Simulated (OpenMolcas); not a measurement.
# [BF4]− (tetrafluoroborate), step by step, part 3 of 3

OpenMolcas 26.06. The steps go on from the part before.

## 6. An energy scan at MC-PDFT[tPBE](2,2)/ANO-R1 (sfX2C) (run 5)

step5.input

```
* BF4 MC-PDFT
>>> COPY $CurrDir/step2.RasOrb $Project.RasOrb
>>> ForEach K in (1, 2, 3, 4, 5, 6, 7, 8, 9)

&GATEWAY
 Coord = $CurrDir/point$K.xyz
 Basis = ANO-R1
 Group = NoSym

&SEWARD

&RASSCF
 FileOrb = $Project.RasOrb
 Spin = 1
 Nactel = 2 0 0
 Inactive = 20
 Ras2 = 2
 OrbListing = Nothing
 OrbAppear = Compact

&MCPDFT
 KSDFT = T:PBE
>>> EndDo
```

Started as:

```console
$ export MOLCAS_MEM=1860
$ pymolcas step5.input > step5.log
```

Standard output:

```text
--- Start Module: gateway ---

                                              &GATEWAY

                       available to each process: 1.9 GB of memory, 1 thread

++    Symmetry information:
      ---------------------

                    Character Table for C1

                             E
                    a        1  x, y, xy, Rz, z, xz, Ry, yz, Rx, I
--

++    Basis set information:
      ----------------------

      Basis set label: F.ANO-R...3S2P1D.

      Electronic valence basis set:
      ------------------
      Associated Effective Charge   9.000000 au
      Associated Actual Charge      9.000000 au
      Nuclear Model: Finite nucleus - Gaussian distribution
        Gaussian exponent, Xi/bohr**(-2):  5.35469E+08

      Shell  nPrim  nBasis  Cartesian Spherical Contaminant
         s      13       3        X
         p       8       2        X
         d       4       1                 X

      Basis set label: B.ANO-R...3S2P1D.

      Electronic valence basis set:
      ------------------
      Associated Effective Charge   5.000000 au
      Associated Actual Charge      5.000000 au
      Nuclear Model: Finite nucleus - Gaussian distribution
        Gaussian exponent, Xi/bohr**(-2):  7.11787E+08

      Shell  nPrim  nBasis  Cartesian Spherical Contaminant
         s      12       3        X
         p       7       2        X
         d       3       1                 X

      Basis set label: F.ANO-R...3S2P1D.

      Electronic valence basis set:
      ------------------
      Associated Effective Charge   9.000000 au
      Associated Actual Charge      9.000000 au
      Nuclear Model: Finite nucleus - Gaussian distribution
        Gaussian exponent, Xi/bohr**(-2):  5.35469E+08

      Shell  nPrim  nBasis  Cartesian Spherical Contaminant
         s      13       3        X
         p       8       2        X
         d       4       1                 X
--

++    Molecular structure info:
      -------------------------

                    ************************************************
                    **** Cartesian Coordinates / bohr, angstrom ****
                    ************************************************

     Center  Label                x              y              z                     x              y              z
        1      F1              -0.097107      -0.068367       2.387741             -0.051387      -0.036178       1.263538
        2      B2               0.000000       0.000000       0.000189              0.000000       0.000000       0.000100
        3      F3               1.793161      -1.759335      -0.863983              0.948900      -0.931000      -0.457200
        4      F4              -2.385779      -0.603012      -1.000988             -1.262500      -0.319100      -0.529700
        5      F5               0.700521       2.438314      -0.788394              0.370700       1.290300      -0.417200

                    ***************************************
                    *    InterNuclear Distances / bohr    *
                    ***************************************

               1 F1            2 B2            3 F3            4 F4            5 F5
    1 F1       0.000000
    2 B2       2.390504        0.000000
    3 F3       4.123857        2.656592        0.000000
    4 F4       4.123996        2.656675        4.338133        0.000000
    5 F5       4.124014        2.656683        4.338183        4.338215        0.000000

                    *******************************************
                    *    InterNuclear Distances / angstrom    *
                    *******************************************

               1 F1            2 B2            3 F3            4 F4            5 F5
    1 F1       0.000000
    2 B2       1.265000        0.000000
    3 F3       2.182251        1.405808        0.000000
    4 F4       2.182325        1.405852        2.295641        0.000000
    5 F5       2.182334        1.405856        2.295667        2.295684        0.000000

                    **************************************
                    *    Valence Bond Angles / degree    *
                    **************************************
                          Atom centers                 Phi
                      1 F1       2 B2       3 F3       109.47
                      1 F1       2 B2       4 F4       109.48
                      1 F1       2 B2       5 F5       109.48
                      3 F3       2 B2       4 F4       109.47
                      3 F3       2 B2       5 F5       109.47
                      4 F4       2 B2       5 F5       109.47
--

            Nuclear Potential Energy            184.57868857 au

--- Stop Module: gateway /rc=_RC_ALL_IS_WELL_ ---

--- Start Module: seward ---

                                              &SEWARD

                       available to each process: 1.9 GB of memory, 1 thread

               SEWARD will generate:
                  Multipole Moment integrals up to order  2
                  Kinetic Energy integrals
                  Nuclear Attraction integrals (finite nuclei - Gaussian type)
                  One-Electron Hamiltonian integrals
                  Velocity integrals
                  Relativistic X2C integrals
                  Orbital angular momentum around (  0.0024   0.0017  -0.0580 )
                  Velocity quadrupole around (  0.0024   0.0017  -0.0580 )
                  Atomic mean-field integrals
                  Two-Electron Repulsion integrals

                   Integrals are discarded if absolute value <: 1.00E-14
                   Integral cutoff threshold is set to       <: 1.00E-16

[... 109 lines left out ...]
      Convergence after 11 iterations
[... 12 lines left out ...]
      conf/sym  11     Coeff  Weight
[... 14 lines left out ...]
      RASSCF energy for state  1                   -423.23546528
[... 42 lines left out ...]
      Dipole Moment (debye):
[... 111 lines left out ...]
      Wave function energy weight                0.00
[... 237 lines left out ...]
      Nuclear repulsion energy =  179.77501757
[... 89 lines left out ...]
      printout of CI-coefficients larger than  0.05 for root  1
[... 9 lines left out ...]
      *                                                    Final results                                                     *
[... 19 lines left out ...]
::    RASSCF root number  1 Total energy:   -423.25388660
[... 85 lines left out ...]
      Spin density orbitals for root   1 are written to the SPDORB.1 file
[... 117 lines left out ...]
      Total MCPDFT energy for state   1                                  -424.55304891
[... 254 lines left out ...]
      Convergence after 11 iterations
[... 12 lines left out ...]
      conf/sym  11     Coeff  Weight
[... 14 lines left out ...]
      RASSCF energy for state  1                   -423.24564187
[... 42 lines left out ...]
      Dipole Moment (debye):
[... 111 lines left out ...]
      Wave function energy weight                0.00
[... 233 lines left out ...]
      Nuclear repulsion energy =  170.02325820
[... 89 lines left out ...]
      printout of CI-coefficients larger than  0.05 for root  1
[... 9 lines left out ...]
      *                                                    Final results                                                     *
[... 19 lines left out ...]
::    RASSCF root number  1 Total energy:   -423.21459353
[... 83 lines left out ...]
      Spin density orbitals for root   1 are written to the SPDORB.1 file
[... 117 lines left out ...]
      Total MCPDFT energy for state   1                                  -424.51905962
[... 250 lines left out ...]
      Convergence after 17 iterations
[... 12 lines left out ...]
      conf/sym  11     Coeff  Weight
[... 14 lines left out ...]
      RASSCF energy for state  1                   -423.16784100
[... 42 lines left out ...]
      Dipole Moment (debye):
[... 109 lines left out ...]
      Wave function energy weight                0.00
[... 233 lines left out ...]
      Nuclear repulsion energy =  157.60281218
[... 89 lines left out ...]
      printout of CI-coefficients larger than  0.05 for root  1
[... 9 lines left out ...]
      *                                                    Final results                                                     *
[... 19 lines left out ...]
::    RASSCF root number  1 Total energy:   -423.11840500
[... 83 lines left out ...]
      Spin density orbitals for root   1 are written to the SPDORB.1 file
[... 117 lines left out ...]
      Total MCPDFT energy for state   1                                  -424.43392817
[... 250 lines left out ...]
      Convergence after 25 iterations
[... 12 lines left out ...]
      conf/sym  11     Coeff  Weight
[... 14 lines left out ...]
      RASSCF energy for state  1                   -423.07510897
[... 42 lines left out ...]
      Dipole Moment (debye):
[... 110 lines left out ...]
      Wave function energy weight                0.00
[... 233 lines left out ...]
      Nuclear repulsion energy =  145.52250367
[... 89 lines left out ...]
      printout of CI-coefficients larger than  0.05 for root  1
[... 9 lines left out ...]
      *                                                    Final results                                                     *
[... 19 lines left out ...]
::    RASSCF root number  1 Total energy:   -423.03658006
[... 85 lines left out ...]
      Spin density orbitals for root   1 are written to the SPDORB.1 file
[... 117 lines left out ...]
      Total MCPDFT energy for state   1                                  -424.36370631
[... 250 lines left out ...]
      Convergence after 30 iterations
[... 12 lines left out ...]
      conf/sym  11     Coeff  Weight
[... 14 lines left out ...]
      RASSCF energy for state  1                   -423.00760633
[... 42 lines left out ...]
      Dipole Moment (debye):
[... 13 lines left out ...]
      LoProp population analysis for root number:  1
      -----------------------------------------------

++    LoProp analysis:
      ----------------

++    Static properties:
      ------------------

      LoProp Charges per center

                   F1       B2       F3       F4       F5
      Nuclear      9.0000   5.0000   9.0000   9.0000   9.0000
      Electronic  -9.9556  -4.1608  -9.2945  -9.2946  -9.2946

      Total       -0.9556   0.8392  -0.2945  -0.2946  -0.2946
--

      Natural Bond Order analysis for root number:  1

++    Natural Bond Order analysis
      ---------------------------
      Based on LoProp computed density
      -------------------------------------------------------------------------------------
      Atom A       Atom B       Bond Order
      -------------------------------------------------------------------------------------
      NBO located      1.000 non-bonded electrons on atom F1
      NBO located      1.016 non-bonded electrons on atom F1
      NBO located      0.995 non-bonded electrons on atom B2
      NBO located      1.000 non-bonded electrons on atom F3
      NBO located      1.000 non-bonded electrons on atom F4
      NBO located      1.012 non-bonded electrons on atom F4
      NBO located      1.000 non-bonded electrons on atom F5
      NBO located      1.018 non-bonded electrons on atom F5
      The remaining   14.269 electrons are to be considered as diffuse
--

--

      Average orbitals are written to the RASORB file
      Natural orbitals for root   1 are written to the RASORB.1 file
      Spin density orbitals for root   1 are written to the SPDORB.1 file

--- Stop Module: rasscf /rc=_RC_ALL_IS_WELL_ ---
--- Module rasscf spent 6 seconds ---

--- Start Module: mcpdft ---

                                              &MCPDFT

                       available to each process: 1.9 GB of memory, 1 thread

 ###############################################################################
 ###    WARNING: Deprecation warning: KSDF should be replaced                ###
 ###    with FUNC keyword                                                    ###
 ###############################################################################

++    Wave function specifications:
      -----------------------------

      Number of closed shell electrons          40
      Number of electrons in active shells       2
      Max number of holes in RAS1 space          0
      Max nr of electrons in RAS3 space          0
      Number of inactive orbitals               20
      Number of active orbitals                  2
      Number of secondary orbitals              48
      Spin quantum number                      0.0
      State symmetry                             1
      Number of CSFs                             3
      Number of RASSCF root(s) available         1
--

++    Orbital specifications:
      -----------------------

      Symmetry species                           1
                                                 a
      Frozen orbitals                            0
      Inactive orbitals                         20
      Active orbitals                            2
      RAS1 orbitals                              0
      RAS2 orbitals                              2
      RAS3 orbitals                              0
      Secondary orbitals                        48
      Deleted orbitals                           0
      Number of basis functions                 70
--

++    MCPDFT specifications:
      ----------------------

      Cholesky decomposition                     Off
      Type of calculation                        MC-PDFT
      On-Top Functional                          T:PBE
      Exchange scaling factor                    1.00
      Correlation scaling factor                 1.00
      Wave function energy weight                0.00
--

      Numerical integration parameters
      --------------------------------
      Radial quadrature type:                         MHL
      Size of radial grid:                            75
      Lebedev angular grid:                           29
      Angular grid pruned with the crowding factor:  3.00E+00
                                 and fading factor:  6.00E+00
      Screening threshold for integral computation:   1.00E-11
      Radial quadrature accuracy:                     1.00E-25
      Maximum batch size:                             128
      AO values are stored on disk

++    DFT functional specifications:
      ------------------------------
      Using Libxc version: 6.2.2
      Please cite the following reference:
      S. Lehtola, C. Steigemann, M. J.T. Oliveira, and M. A.L. Marques.,  SoftwareX 7, 1–5 (2018) doi:10.1016/j.softx.2017.11.002

      * Perdew, Burke & Ernzerhof
        - J. P. Perdew, K. Burke, and M. Ernzerhof.,  Phys. Rev. Lett. 77, 3865 (1996) doi:10.1103/PhysRevLett.77.3865
        - J. P. Perdew, K. Burke, and M. Ernzerhof.,  Phys. Rev. Lett. 78, 1396 (1997) doi:10.1103/PhysRevLett.78.1396
      * Perdew, Burke & Ernzerhof
        - J. P. Perdew, K. Burke, and M. Ernzerhof.,  Phys. Rev. Lett. 77, 3865 (1996) doi:10.1103/PhysRevLett.77.3865
        - J. P. Perdew, K. Burke, and M. Ernzerhof.,  Phys. Rev. Lett. 78, 1396 (1997) doi:10.1103/PhysRevLett.78.1396
--
   File JOBOLD not found -- use JOBIPH.
      The MO-coefficients are taken from the file:
      JOBIPH
 Reference MC-SCF energies taken from JOBIPH

++    MC-PDFT RESULTS, STATE 0001
      ---------------------------

      MCSCF reference energy                                             -423.00760633

      Integrated total density:                                                 42.000
      Integrated alpha density before functional transformation:                21.000
      Integrated  beta density before functional transformation:                21.000
      Integrated alpha density  after functional transformation:                21.301
      Integrated  beta density  after functional transformation:                20.699
      Integrated alpha tau     before functional transformation:                 0.000
      Integrated  beta tau     before functional transformation:                 0.000
      Integrated alpha tau      after functional transformation:                 0.000
      Integrated  beta tau      after functional transformation:                 0.000
      NOTE:
      Densities after transformation are intermediate quantities
      and should not be interpreted as real spin densities

      Exchange energy scaling factor                                          1.000000
      Correlation energy scaling factor                                       1.000000

      Integrated alpha exchange energy                                      -22.541801
      Integrated beta  exchange energy                                      -22.076339
      Integrated  correlation   energy                                       -1.434544

      Nuclear Repulsion energy                                            138.88402389
      CASSCF contribution energy                                         -378.26538950
      On-top energy                                                       -46.05268403

      Total MCPDFT energy for state   1                                  -424.31807354
--

::    MCPDFT root number  1 Total energy:   -424.31807354

--- Stop Module: mcpdft /rc=_RC_ALL_IS_WELL_ ---

>>> END FOREACH

.##################.
.# Happy landing! #.
.##################.

    Timing: Wall=120.45 User=104.24 System=15.06
```

Wall time 2 min (1 thread of Intel Xeon Platinum 8259CL at 2.50GHz (Skylake/Cascade Lake), shared host); peak memory 0.43 GiB.

The scan, from its lowest point:

| B2–F1 (Å) | energy (kJ/mol) |
| --- | --- |
| 1.265 | 51.5 |
| 1.406 | 0.0 |
| 1.546 | 16.8 |
| 1.757 | 89.2 |
| 2.038 | 198.9 |
| 2.390 | 312.8 |
| 2.811 | 407.9 |
| 3.374 | 497.1 |
| 4.217 | 616.9 |

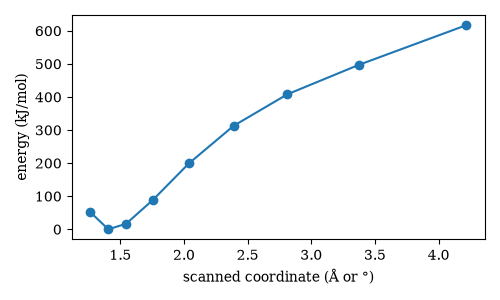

Energy along the scan.

## 7. Summary of results

This closing draws on all 3 parts.

```
                                                               quantity          value
                                         run 1, HF/ANO-R0: total energy  -422.53370 Eh
                                          run 1, HF/ANO-R0: HOMO energy       -4.92 eV
                                          run 1, HF/ANO-R0: LUMO energy       23.57 eV
run 1, HF/ANO-R0: HOMO–LUMO gap (to an unbound level, set by the basis)       28.49 eV
                                run 2, CASSCF(2,2)/ANO-R1: total energy  -423.25388 Eh
                   run 3, CASPT2(2,2)/ANO-R1: lowest energy of the scan  -424.09145 Eh
                run 4, SC-NEVPT2(2,2)/ANO-R1: lowest energy of the scan  -424.08961 Eh
            run 5, MC-PDFT[tPBE](2,2)/ANO-R1: lowest energy of the scan  -424.55305 Eh
```

What this shows: Mulliken charges (run 1, HF/ANO-R0) run from -0.38 on F4 to +0.53 on B2; they depend strongly on the basis. Mulliken charges (run 2, CASSCF(2,2)/ANO-R1) run from -0.38 on F3 to +0.48 on B2.
